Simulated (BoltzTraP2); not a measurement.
# RbLuSe₂: S against the chemical potential

RbLuSe₂ in the trigonal space group R3̄m, a = 4.092 Å and c = 23.539 Å. Bands from the unnamed code with PBEsol, interpolated and summed by BoltzTraP2 with a constant relaxation time.

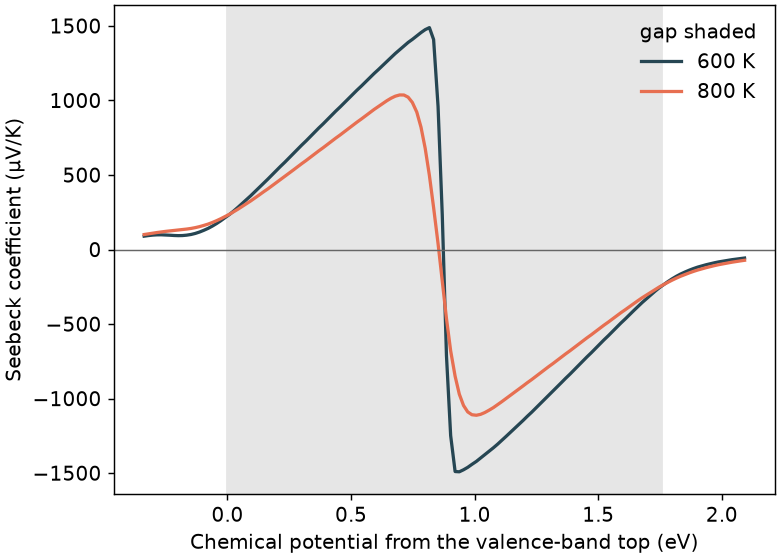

At 600 K S reaches 1489 µV/K on the hole side of the gap and −1491 µV/K on the electron side. It passes through zero at 0.87 eV, where the parts of holes and electrons cancel, close to the middle of the gap. The rule of Goldsmid and Sharp, E_g ≈ 2e|S|T at the largest |S|, gives 1.79 eV; the gap of these bands is 1.76 eV. PBEsol tends to make gaps too small, and the peaks with them. The bands have no spin–orbit coupling, which in a crystal with Se shifts and splits the band edges somewhat.

Values given without a source come from calculations.

Measured cost of this study's runs, whether or not they are used above (PBEsol, RbLuSe2, 4 atoms), all on 2 threads of Intel Xeon 6975P-C (Granite Rapids), shared host:

| program | run | k-mesh | cutoff | dense mesh | wall time |
| --- | --- | --- | --- | --- | --- |
| unnamed code | cell relaxation | 9×9×9 | 420 eV | – | 23 s |
| unnamed code | SCF, dense-mesh levels and bands, from a saved state | 9×9×9 | 420 eV | 18×18×18 | 40 s |
| BoltzTraP2 | BoltzTraP2 interpolation and integration | – | – | 18×18×18 | 5.3 s |
